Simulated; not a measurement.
# The crystal structure of Ba₅Bi₃

Ba₅Bi₃ in the hexagonal space group P6₃/mcm; a = 10.143 Å and c = 7.737 Å. This is the relaxed structure, by PBEsol.

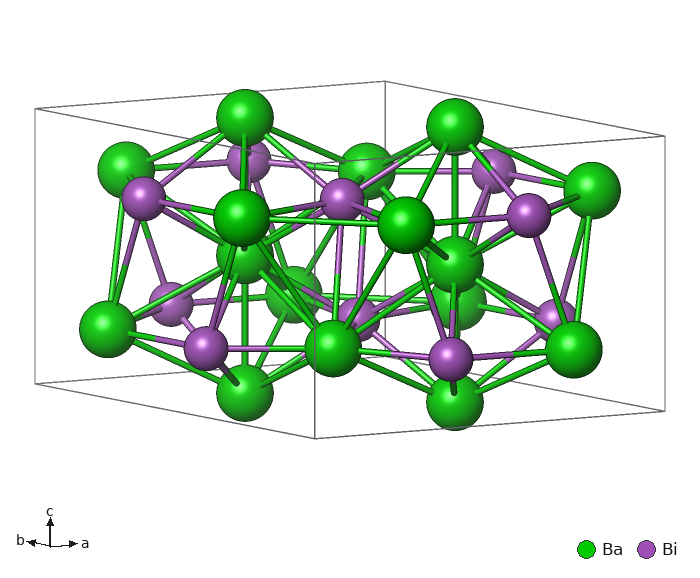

Thin lines mark the conventional cell.

Of the 10 Ba atoms in the cell, 4 have two Ba neighbours, 3.87 Å away, in a straight line. The other 6 have ten Ba and five Bi neighbours, 3.48–4.68 Å away. Around each Bi lie seven Ba, three at 3.48–3.56 Å and four at 3.69 Å.

With 2 formula units in a cell of 689.4 Å³ the density is 6.33 g/cm³. The run says nothing on whether this crystal structure is the stable one.

Cost of the run (cell relaxation, PBEsol, Ba5Bi3, 16 atoms, k-mesh 5×5×5, cutoff 420 eV): 2.2 min of wall time on 4 threads of Arm Neoverse V1, shared host.
